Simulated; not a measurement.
# Atoms in Na₂Ti₂O₅

Na₂Ti₂O₅, monoclinic, space group C2/m (No. 12), a = 11.718 Å, b = 3.700 Å, c = 5.893 Å and β = 98.0°. Cell and atoms were relaxed with PBE.

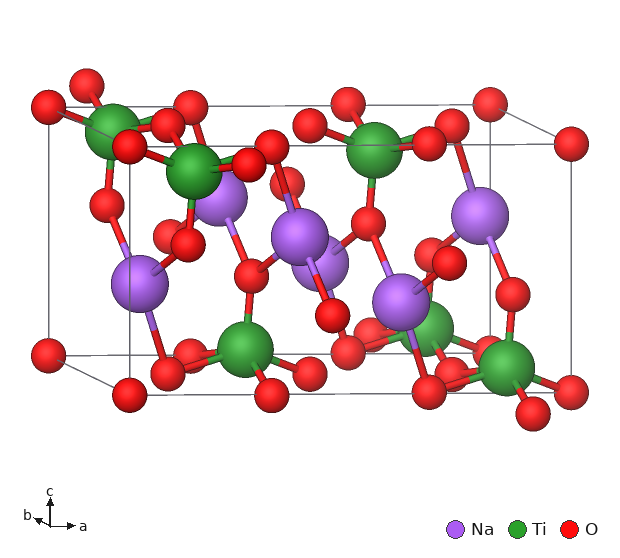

Thin lines mark the conventional cell. Atoms beyond the cell are drawn where they complete the neighbours of those inside.

Each Na has three O neighbours, 2.31–2.36 Å away, in a flat triangle. Each Ti has five O neighbours, 1.72–2.06 Å away. Taken together, the bonds run through the whole crystal in three dimensions.

With 2 formula units in a cell of 253.1 Å³ the density is 2.91 g/cm³. The run says nothing on whether this crystal structure is the stable one.

Measured cost: 66 s on 4 threads of Intel Xeon Platinum 8488C (Sapphire Rapids), shared host (cell relaxation, PBE, Na2Ti2O5, 9 atoms, k-mesh 6×6×4, cutoff 420 eV).
